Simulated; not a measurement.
# GeF+ (singlet): from Hartree-Fock to the top rungs at distance Ge1–F2 = 4.626 Å, cc-pVDZ

Aim: climb from Hartree-Fock through coupled cluster and multireference methods for GeF+ (singlet) at one geometry and basis, and see what each rung misses.

The runs use an electronic-structure code, Gaussian basis; cc-pVDZ, core rule «outside noble gas», up to 15 orbitals frozen.

The runs, in order: UHF; CCSD(T) on RHF; CCSD(T) on UHF; BCCD(T) on RHF; CISD; CCSDT(Q) on RHF; CCSDT(Q) on UHF; CASSCF and MRCISD+Q, 2 electrons in 2 orbitals; CASSCF and NEVPT2, 2 electrons in 2 orbitals; CASSCF and MRCISD+Q, 10 electrons in 8 orbitals; CASSCF and NEVPT4(SD), 10 electrons in 8 orbitals; CASSCF and NEVPT2, 10 electrons in 8 orbitals.

41 further runs of the same task are left out: 18 for a known fault of the program, 20 that didn't finish, 3 set aside as unsound or not needed.

**1. The system**

The geometry derives from a PBE0/def2-TZVP stationary point (not a proven minimum). One bond is set to the value named and the two fragments are kept rigid. No spin-orbit coupling is included. The filled d shell of Ge may be among the frozen orbitals whatever the setting's name suggests; the logs give the count.

2 atoms, charge 1, spin multiplicity 1.

Atoms are counted from 1 here; the program's logs count them from 0.

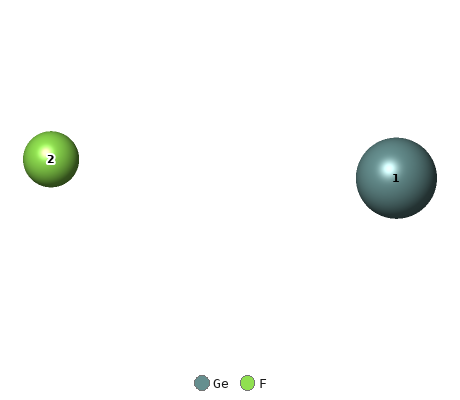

The structure; germanium teal, fluorine green; atoms are numbered from 1 in the order of the file.

Geometry (Å):

| atom | x (Å) | y (Å) | z (Å) |
| --- | --- | --- | --- |
| Ge1 | 0.00000 | 0.00000 | 0.00000 |
| F2 | 0.00000 | 0.00000 | 4.62600 |

In the tables R marks a restricted determinant and U an unrestricted one; 'pair' is the active space of 2 electrons in 2 orbitals; 'valence' is the active space of 10 electrons in 8 orbitals; energies count from the table's Hartree-Fock row.

**2. UHF**

in.yaml

```yaml
crystal:
  periodic: [false, false, false]
  atoms:
    - {symbol: Ge, position_ang: [0.000000, 0.000000, 0.000000]}
    - {symbol: F, position_ang: [0.000000, 0.000000, 4.626000]}
basis:
  gaussian: {orbitals: cc-pVDZ}
total_charge: 1
magnetization: {spin_polarized: true, initial_magnetization: 0}
hamiltonian: {xc: hf}
output: {orbitals: {seedname: orbitals}}
```

On the command line:

```bash
> dft run in.yaml --threads 1 --pin off --events-out ev --progress --plain --max-ram 2393MiB
```

Output:

```text
Functional definition: HF
  name "HF"
  cite "Fock, Z. Phys. 61, 126 (1930) doi:10.1007/BF01340294"
  parent pbe
  exchange = exact_x
  correlation = 0
456 factors; integrals over basis functions are off by at most 2.8e-4 eV
mean field evaluation 1: about -59150.2390 eV, gradient 5.4e1 eV
mean field evaluation 2: about -59150.2392 eV, gradient 5.4e1 eV
mean field evaluation 4: about -59151.0500 eV, gradient 5.1e1 eV
mean field evaluation 8: about -59153.4799 eV, gradient 4.3e1 eV
mean field evaluation 16: about -59161.6473 eV, gradient 9.0e-4 eV
mean field evaluation 32: about -59168.2672 eV, gradient 3.2e-2 eV
mean field evaluation 64: about -59168.2833 eV, gradient 4.7e-2 eV
mean field evaluation 96: about -59168.2447 eV, gradient 2.2e-6 eV
mean field evaluation 128: about -59168.2814 eV, gradient 2.1e-3 eV
mean field evaluation 160: about -59168.2727 eV, gradient 1.6e-2 eV
mean field evaluation 192: about -59168.2810 eV, gradient 9.8e-4 eV
mean field evaluation 224: about -59168.2766 eV, gradient 1.0e-1 eV
mean field evaluation 256: about -59168.1829 eV, gradient 2.6e0 eV
mean field evaluation 288: about -59168.2741 eV, gradient 7.5e-2 eV
mean field evaluation 320: about -59168.2198 eV, gradient 1.2e0 eV
mean field evaluation 352: about -59168.2742 eV, gradient 1.1e-5 eV
mean field evaluation 384: about -59168.2807 eV, gradient 2.8e-2 eV
mean field -59168.28270771 eV, -2174.3942838057 hartree, gradient 4.4e-6 eV, S^2 1.011326; 13 other end points of the search recorded, 0 dependent functions left out
reference -59168.28270771 eV, -2174.3942838057 hartree; 20, 20 occupied and 21, 21 virtual orbitals, 456 factors
Total energy: -59168.28270771 eV, -2174.3942838057 hartree
```

Run time: 6 s. Hardware: 1 thread of Intel Xeon Platinum 8259CL at 2.50GHz, shared host.

From the report: ⟨S²⟩ of the determinant 1.011 (pure singlet: 0.00). The determinant is far from a pure spin state, so its energy mixes those of several spin states (harmless only where they are near-degenerate, as at dissociation).

The unrestricted solution breaks the spin symmetry, so the restricted determinant is unstable here.

**3. CCSD(T) on RHF**

in.yaml: that of step 2 with these lines changed.

```diff
@@ -8,4 +8,3 @@
 total_charge: 1
-magnetization: {spin_polarized: true, initial_magnetization: 0}
-hamiltonian: {xc: hf}
-output: {orbitals: {seedname: orbitals}}
+magnetization: {spin_polarized: false}
+correlation: {method: ccsd_t, electrons: outside_noble_gas}
```

The command is unchanged.

Output, shortened:

```text
Functional definition: HF
  name "HF"
  cite "Fock, Z. Phys. 61, 126 (1930) doi:10.1007/BF01340294"
  parent pbe
[...]
456 factors; integrals over basis functions are off by at most 2.8e-4 eV
[...]
mean field -59161.64728539 eV, -2174.1504365334 hartree, gradient 1.4e-6 eV, S^2 0.000000; 13 other end points of the search recorded, 0 dependent functions left out; unrestricted orbitals would lower it
[...]
determinant -59161.64728539 eV, -2174.1504365334 hartree, with singles and doubles -59171.52298899 eV, -2174.5133619464 hartree
determinant -59161.36916247 eV, -2174.1402157044 hartree, with singles and doubles -59171.38232642 eV, -2174.5081926923 hartree
determinant -59161.14756481 eV, -2174.1320721406 hartree, with singles and doubles -59171.23766468 eV, -2174.5028764717 hartree
determinant -59161.64728539 eV, -2174.1504365334 hartree, with singles and doubles -59172.77689599 eV, -2174.5594421790 hartree
determinant -59161.36916247 eV, -2174.1402157044 hartree, with singles and doubles -59172.79110361 eV, -2174.5599642992 hartree
determinant -59161.14756481 eV, -2174.1320721406 hartree, with singles and doubles -59172.73246897 eV, -2174.5578095158 hartree
[...]
unrestricted determinant -59168.28270769 eV, -2174.3942838051 hartree, S^2 1.0113
15 core orbitals not correlated: weight in the atoms' cores, before any rotation towards them, 1.000 or more for the frozen orbitals, at most 0.000 for the correlated occupied ones
reference -59161.64728539 eV, -2174.1504365334 hartree; 5, 5 occupied and 21, 21 virtual orbitals, 456 factors
second order -12.02201053 eV of doubles, -0.00000000 eV of singles
cycle   1  -7.76332167 eV  change    -1.6e0 eV  update   1.4e-1
[...]
cycle  20  -11.12961317 eV  change    5.3e-7 eV  update   3.1e-7
perturbative correction -1.65914949 eV, -0.0609726190 hartree
WARN: these amplitudes may be one of several solutions (largest doubles amplitude 0.88, level shift 14.93 eV)
WARN: in the space of 8 natural orbitals, full CI finds another state of this spin 0.089 eV below this run's state, or below the method's energy where it doesn't find this run's state
Total energy: -59174.43604805 eV, -2174.6204148926 hartree
```

Run time: 13 s. Hardware: 1 thread of Intel Xeon Platinum 8259CL at 2.50GHz, shared host.

From the report: correlation -12.7888 eV; T1 0.075; largest double amplitude 0.88. The report flags that the cluster equations may have other roots.

**4. CCSD(T) on UHF**

in.yaml: that of step 3 with these lines changed.

```diff
@@ -8,3 +8,3 @@
 total_charge: 1
-magnetization: {spin_polarized: false}
+magnetization: {spin_polarized: true, initial_magnetization: 0}
 correlation: {method: ccsd_t, electrons: outside_noble_gas}
```

Same command.

Output, shortened:

```text
Functional definition: HF
  name "HF"
  cite "Fock, Z. Phys. 61, 126 (1930) doi:10.1007/BF01340294"
  parent pbe
[...]
456 factors; integrals over basis functions are off by at most 2.8e-4 eV
[...]
mean field -59168.28270771 eV, -2174.3942838057 hartree, gradient 4.0e-9 eV, S^2 1.011326; 35 other end points of the search recorded, 0 dependent functions left out
determinant -59168.28270771 eV, -2174.3942838057 hartree, with singles and doubles -59173.67932565 eV, -2174.5926058573 hartree
determinant -59168.28264151 eV, -2174.3942813731 hartree, with singles and doubles -59173.67926253 eV, -2174.5926035376 hartree
determinant -59168.28109918 eV, -2174.3942246935 hartree, with singles and doubles -59173.67778931 eV, -2174.5925493977 hartree
determinant -59168.28103649 eV, -2174.3942223899 hartree, with singles and doubles -59173.67772924 eV, -2174.5925471902 hartree
[...]
determinant -59168.28103649 eV, -2174.3942223899 hartree, with singles and doubles -59173.67784002 eV, -2174.5925512612 hartree
determinant -59168.27423112 eV, -2174.3939722970 hartree, with singles and doubles -59173.67112500 eV, -2174.5923044888 hartree
determinant -59168.24466349 eV, -2174.3928857064 hartree, with singles and doubles -59173.64081254 eV, -2174.5911905266 hartree
determinant -59168.23587536 eV, -2174.3925627488 hartree, with singles and doubles -59173.63224202 eV, -2174.5908755658 hartree
15 core orbitals not correlated: weight in the atoms' cores, before any rotation towards them, 1.000 or more for the frozen orbitals, at most 0.000 for the correlated occupied ones
reference -59168.28270771 eV, -2174.3942838057 hartree; 5, 5 occupied and 21, 21 virtual orbitals, 456 factors
second order -4.68001422 eV of doubles, -0.00000000 eV of singles
cycle   1  -5.39672987 eV  change   -3.0e-7 eV  update   3.2e-6
perturbative correction -0.03642232 eV, -0.0013384956 hartree
Total energy: -59173.71585990 eV, -2174.5939484661 hartree
```

Wall time 27 s (1 thread of Intel Xeon Platinum 8259CL at 2.50GHz, shared host).

From the report: ⟨S²⟩ of the determinant 1.011 (pure singlet: 0.00); correlation -5.4332 eV; T1 0.006; largest double amplitude 0.10. The determinant is far from a pure spin state, so its energy mixes those of several spin states (harmless only where they are near-degenerate, as at dissociation).

**5. BCCD(T) on RHF**

in.yaml: that of step 4 with these lines changed.

```diff
@@ -8,3 +8,3 @@
 total_charge: 1
-magnetization: {spin_polarized: true, initial_magnetization: 0}
-correlation: {method: ccsd_t, electrons: outside_noble_gas}
+magnetization: {spin_polarized: false}
+correlation: {method: bccd_t, electrons: outside_noble_gas}
```

Same command.

Output, shortened:

```text
Functional definition: HF
  name "HF"
  cite "Fock, Z. Phys. 61, 126 (1930) doi:10.1007/BF01340294"
  parent pbe
[...]
456 factors; integrals over basis functions are off by at most 2.8e-4 eV
[...]
mean field -59161.64728539 eV, -2174.1504365334 hartree, gradient 1.4e-6 eV, S^2 0.000000; 13 other end points of the search recorded, 0 dependent functions left out; unrestricted orbitals would lower it
[...]
determinant -59161.64728539 eV, -2174.1504365334 hartree, with singles and doubles -59171.52298899 eV, -2174.5133619464 hartree
determinant -59161.36916247 eV, -2174.1402157044 hartree, with singles and doubles -59171.38232642 eV, -2174.5081926923 hartree
determinant -59161.14756481 eV, -2174.1320721406 hartree, with singles and doubles -59171.23766468 eV, -2174.5028764717 hartree
determinant -59161.64728539 eV, -2174.1504365334 hartree, with singles and doubles -59172.77689599 eV, -2174.5594421790 hartree
determinant -59161.36916247 eV, -2174.1402157044 hartree, with singles and doubles -59172.79110361 eV, -2174.5599642992 hartree
determinant -59161.14756481 eV, -2174.1320721406 hartree, with singles and doubles -59172.73246897 eV, -2174.5578095158 hartree
[...]
unrestricted determinant -59168.28270769 eV, -2174.3942838051 hartree, S^2 1.0113
15 core orbitals not correlated: weight in the atoms' cores, before any rotation towards them, 1.000 or more for the frozen orbitals, at most 0.000 for the correlated occupied ones
reference -59161.64728539 eV, -2174.1504365334 hartree; 5, 5 occupied and 21, 21 virtual orbitals, 456 factors
second order -12.02201053 eV of doubles, -0.00000000 eV of singles
cycle   1  -10.95928452 eV  change    1.7e-1 eV  update   2.0e-1
[...]
cycle  16  -11.13937741 eV  change    1.4e-6 eV  update   3.3e-7
perturbative correction -1.32723836 eV, -0.0487751100 hartree
WARN: these amplitudes may be one of several solutions (largest doubles amplitude 0.83, level shift 14.93 eV)
WARN: in the space of 8 natural orbitals, full CI finds another state of this spin 0.101 eV below this run's state, or below the method's energy where it doesn't find this run's state
Total energy: -59174.11390116 eV, -2174.6085762127 hartree
```

Run time: 12 s. Hardware: 1 thread of Intel Xeon Platinum 8259CL at 2.50GHz, shared host.

From the report: correlation -12.4666 eV; largest double amplitude 0.83. The report flags that the cluster equations may have other roots.

**6. CISD**

in.yaml: that of step 5 with these lines changed.

```diff
@@ -8,3 +8,2 @@
 total_charge: 1
-magnetization: {spin_polarized: false}
-correlation: {method: bccd_t, electrons: outside_noble_gas}
+correlation: {active_space: {ras: {orbitals: [5, 0, 21], electrons: 10, max_holes: 2, max_particles: 2}, fixed_orbitals: true}}
```

Same command.

Output, shortened:

```text
Functional definition: HF
  name "HF"
  cite "Fock, Z. Phys. 61, 126 (1930) doi:10.1007/BF01340294"
  parent pbe
[...]
456 factors; integrals over basis functions are off by at most 2.8e-4 eV
[...]
mean field -59161.64728539 eV, -2174.1504365334 hartree, gradient 1.4e-6 eV, S^2 0.000000; 13 other end points of the search recorded, 0 dependent functions left out
reference -59161.64728539 eV, -2174.1504365334 hartree; 20, 20 occupied and 21, 21 virtual orbitals, 456 factors
state -59171.17056558 eV, -2174.5004106252 hartree
Total energy: -59171.17056558 eV, -2174.5004106252 hartree
```

It took 2.6 s on 1 thread of Intel Xeon Platinum 8259CL at 2.50GHz, shared host.

From the report: 4,140 determinants.

**7. CCSDT(Q) on RHF**

in.yaml: that of step 6 with these lines changed.

```diff
@@ -8,2 +8,3 @@
 total_charge: 1
-correlation: {active_space: {ras: {orbitals: [5, 0, 21], electrons: 10, max_holes: 2, max_particles: 2}, fixed_orbitals: true}}
+magnetization: {spin_polarized: false}
+correlation: {method: ccsdt_q, electrons: outside_noble_gas}
```

Same command.

Output, shortened:

```text
Functional definition: HF
  name "HF"
  cite "Fock, Z. Phys. 61, 126 (1930) doi:10.1007/BF01340294"
  parent pbe
[...]
676 factors; integrals over basis functions are off by at most 9.7e-8 eV
[...]
mean field -59161.64726970 eV, -2174.1504359565 hartree, gradient 1.4e-6 eV, S^2 0.000000; 13 other end points of the search recorded, 0 dependent functions left out; unrestricted orbitals would lower it
[...]
determinant -59161.64726970 eV, -2174.1504359565 hartree, with singles and doubles -59171.52299345 eV, -2174.5133621105 hartree
determinant -59161.36916435 eV, -2174.1402157735 hartree, with singles and doubles -59171.38234032 eV, -2174.5081932033 hartree
determinant -59161.14755048 eV, -2174.1320716140 hartree, with singles and doubles -59171.23767386 eV, -2174.5028768090 hartree
determinant -59161.64726970 eV, -2174.1504359565 hartree, with singles and doubles -59172.77691365 eV, -2174.5594428280 hartree
determinant -59161.36916435 eV, -2174.1402157735 hartree, with singles and doubles -59172.79112766 eV, -2174.5599651832 hartree
determinant -59161.14755048 eV, -2174.1320716140 hartree, with singles and doubles -59172.73248290 eV, -2174.5578100280 hartree
[...]
unrestricted determinant -59168.28271052 eV, -2174.3942839092 hartree, S^2 1.0113
15 core orbitals not correlated: weight in the atoms' cores, before any rotation towards them, 1.000 or more for the frozen orbitals, at most 0.000 for the correlated occupied ones
reference -59161.64726970 eV, -2174.1504359565 hartree; 5, 5 occupied and 21, 21 virtual orbitals, 676 factors
second order -12.02215119 eV of doubles, -0.00000000 eV of singles
cycle   1  -7.76333853 eV  change    -1.6e0 eV  update   1.4e-1
[...]
cycle  34  -12.01024014 eV  change    4.6e-8 eV  update   2.2e-7
perturbative correction -0.04016760 eV, -0.0014761320 hartree
WARN: these amplitudes may be one of several solutions (largest doubles amplitude 1.03, level shift 14.93 eV)
Total energy: -59173.69767743 eV, -2174.5932802728 hartree
```

Run time: 17 s. Hardware: 1 thread of Intel Xeon Platinum 8259CL at 2.50GHz, shared host.

From the report: correlation -12.0504 eV; T1 0.085; largest double amplitude 1.03. The report flags that the cluster equations may have other roots.

**8. CCSDT(Q) on UHF**

in.yaml: that of step 7 with these lines changed.

```diff
@@ -8,3 +8,3 @@
 total_charge: 1
-magnetization: {spin_polarized: false}
+magnetization: {spin_polarized: true, initial_magnetization: 0}
 correlation: {method: ccsdt_q, electrons: outside_noble_gas}
```

The command is unchanged.

Output, shortened:

```text
Functional definition: HF
  name "HF"
  cite "Fock, Z. Phys. 61, 126 (1930) doi:10.1007/BF01340294"
  parent pbe
[...]
676 factors; integrals over basis functions are off by at most 9.7e-8 eV
[...]
mean field -59168.28271053 eV, -2174.3942839093 hartree, gradient 1.7e-6 eV, S^2 1.011326; 34 other end points of the search recorded, 0 dependent functions left out
determinant -59168.28271053 eV, -2174.3942839093 hartree, with singles and doubles -59173.67933658 eV, -2174.5926062588 hartree
determinant -59168.28268288 eV, -2174.3942828934 hartree, with singles and doubles -59173.67931010 eV, -2174.5926052859 hartree
determinant -59168.28106292 eV, -2174.3942233608 hartree, with singles and doubles -59173.67776260 eV, -2174.5925484161 hartree
determinant -59168.28103498 eV, -2174.3942223343 hartree, with singles and doubles -59173.67773610 eV, -2174.5925474425 hartree
[...]
determinant -59168.27425149 eV, -2174.3939730454 hartree, with singles and doubles -59173.67115387 eV, -2174.5923055499 hartree
determinant -59168.24467213 eV, -2174.3928860242 hartree, with singles and doubles -59173.64082934 eV, -2174.5911911438 hartree
determinant -59168.23587711 eV, -2174.3925628131 hartree, with singles and doubles -59173.63225188 eV, -2174.5908759280 hartree
15 core orbitals not correlated: weight in the atoms' cores, before any rotation towards them, 1.000 or more for the frozen orbitals, at most 0.000 for the correlated occupied ones
reference -59168.28271053 eV, -2174.3942839093 hartree; 5, 5 occupied and 21, 21 virtual orbitals, 676 factors
second order -4.68002841 eV of doubles, -0.00000000 eV of singles
cycle   1  -5.18794825 eV  change   -5.1e-1 eV  update   5.6e-2
[...]
cycle  17  -5.44076582 eV  change    1.9e-8 eV  update   1.2e-6
perturbative correction -0.00304973 eV, -0.0001120753 hartree
Total energy: -59173.72652607 eV, -2174.5943404406 hartree
```

Wall time 59 s (1 thread of Intel Xeon Platinum 8259CL at 2.50GHz, shared host); peak memory 0.36 GiB.

From the report: ⟨S²⟩ of the determinant 1.011 (pure singlet: 0.00); correlation -5.4438 eV; T1 0.005; largest double amplitude 0.10. The determinant is far from a pure spin state, so its energy mixes those of several spin states (harmless only where they are near-degenerate, as at dissociation).

**9. CASSCF and MRCISD+Q, 2 electrons in 2 orbitals**

in.yaml: that of step 8 with these lines changed.

```diff
@@ -8,3 +8,2 @@
 total_charge: 1
-magnetization: {spin_polarized: true, initial_magnetization: 0}
-correlation: {method: ccsdt_q, electrons: outside_noble_gas}
+correlation: {method: fic_mrcisd_q, electrons: outside_noble_gas, active_space: {window: {electrons: 2, orbitals: 2}}}
```

Same command.

Output, shortened:

```text
Functional definition: HF
  name "HF"
  cite "Fock, Z. Phys. 61, 126 (1930) doi:10.1007/BF01340294"
  parent pbe
[...]
456 factors; integrals over basis functions are off by at most 2.8e-4 eV
[...]
mean field -59161.64728539 eV, -2174.1504365334 hartree, gradient 1.4e-6 eV, S^2 0.000000; 13 other end points of the search recorded, 0 dependent functions left out; unrestricted orbitals would lower it
reference -59161.64728539 eV, -2174.1504365334 hartree; 20, 20 occupied and 21, 21 virtual orbitals, 456 factors
state -59168.09499723 eV, -2174.3873855730 hartree
contracted CI cycle   1: correlation 0.00000000 eV, 0.0000000000 hartree, residual 2.69e1 eV
contracted CI cycle   2: correlation -5.20082191 eV, -0.1911266801 hartree, residual 2.40e0 eV
contracted CI cycle   3: correlation -5.27928494 eV, -0.1940101431 hartree, residual 5.06e-1 eV
contracted CI cycle   4: correlation -5.28242124 eV, -0.1941254001 hartree, residual 1.15e-1 eV
contracted CI cycle   5: correlation -5.28259579 eV, -0.1941318145 hartree, residual 2.38e-2 eV
contracted CI cycle   6: correlation -5.28260247 eV, -0.1941320603 hartree, residual 7.12e-3 eV
contracted CI cycle   7: correlation -5.28260315 eV, -0.1941320850 hartree, residual 2.32e-3 eV
contracted CI cycle   8: correlation -5.28260327 eV, -0.1941320894 hartree, residual 1.59e-3 eV
contracted CI cycle   9: correlation -5.28260339 eV, -0.1941320939 hartree, residual 1.65e-3 eV
contracted CI cycle  10: correlation -5.28260342 eV, -0.1941320952 hartree, residual 6.46e-4 eV
state -59168.09499723 eV, -2174.3873855730 hartree; corrected -59173.72939592 eV, -2174.5944459055 hartree
Total energy: -59173.72939592 eV, -2174.5944459055 hartree
```

Wall time 9 s (1 thread of Intel Xeon Platinum 8259CL at 2.50GHz, shared host).

From the report: 4 determinants; active occupations 1.00, 1.00.

**10. CASSCF and NEVPT2, 2 electrons in 2 orbitals**

in.yaml: that of step 9 with these lines changed.

```diff
@@ -8,2 +8,2 @@
 total_charge: 1
-correlation: {method: fic_mrcisd_q, electrons: outside_noble_gas, active_space: {window: {electrons: 2, orbitals: 2}}}
+correlation: {method: sc_nevpt2, electrons: outside_noble_gas, active_space: {window: {electrons: 2, orbitals: 2}}}
```

The command is unchanged.

Output, shortened:

```text
Functional definition: HF
  name "HF"
  cite "Fock, Z. Phys. 61, 126 (1930) doi:10.1007/BF01340294"
  parent pbe
[...]
456 factors; integrals over basis functions are off by at most 2.8e-4 eV
[...]
mean field -59161.64728539 eV, -2174.1504365334 hartree, gradient 1.4e-6 eV, S^2 0.000000; 13 other end points of the search recorded, 0 dependent functions left out; unrestricted orbitals would lower it
reference -59161.64728539 eV, -2174.1504365334 hartree; 20, 20 occupied and 21, 21 virtual orbitals, 456 factors
state -59168.09499723 eV, -2174.3873855730 hartree
state -59168.09499723 eV, -2174.3873855730 hartree; corrected -59172.98670785 eV, -2174.5671526227 hartree
Total energy: -59172.98670785 eV, -2174.5671526227 hartree
```

Wall time 9 s (1 thread of Intel Xeon Platinum 8259CL at 2.50GHz, shared host).

From the report: 4 determinants; active occupations 1.00, 1.00.

(Continued in part 2 of 2.)
